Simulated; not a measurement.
# Sc₃In: a superstructure and its bands

Sc₃In in the hexagonal space group P6₃/mmc; a = 6.421 Å and c = 5.183 Å. Its primitive cell is four times as large as that of a simpler lattice with two atoms a cell, if the elements that take turns on its sites are counted as one. Each dot is a state; its area is the share of a small-cell state that it holds at that k. Taken from an r²SCAN calculation by the program (a plane-wave cutoff of 500 eV and 6 × 6 × 8 k-points). Zero is the Fermi level. Labels are those of the small cell's zone, taken as ideal.

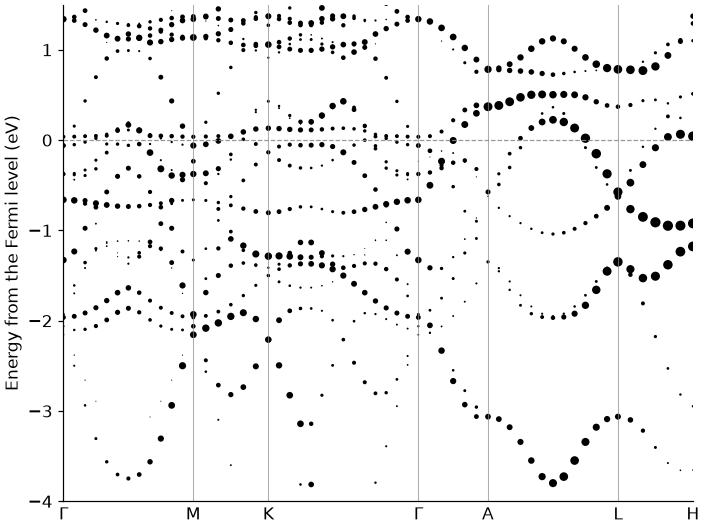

Between −4.0 eV and the Fermi level, 20 % of the weight lies in levels that hold at least 0.8 of a state (levels at one energy counted together), and 52 % in levels under half. Levels that share a state thus hold most of the filled weight in this range. Deeper bands aren't counted, and may be mixed less or more.

Spin–orbit coupling is left out; with In it would split and shift some states.

The run (SCF, states at listed k-points, bands and DOS, r2SCAN, Sc3In, 8 atoms, k-mesh 6×6×8, cutoff 500 eV, dense mesh 12×12×10) took 39 s on 4 threads of Intel Xeon Platinum 8488C (Sapphire Rapids), shared host.
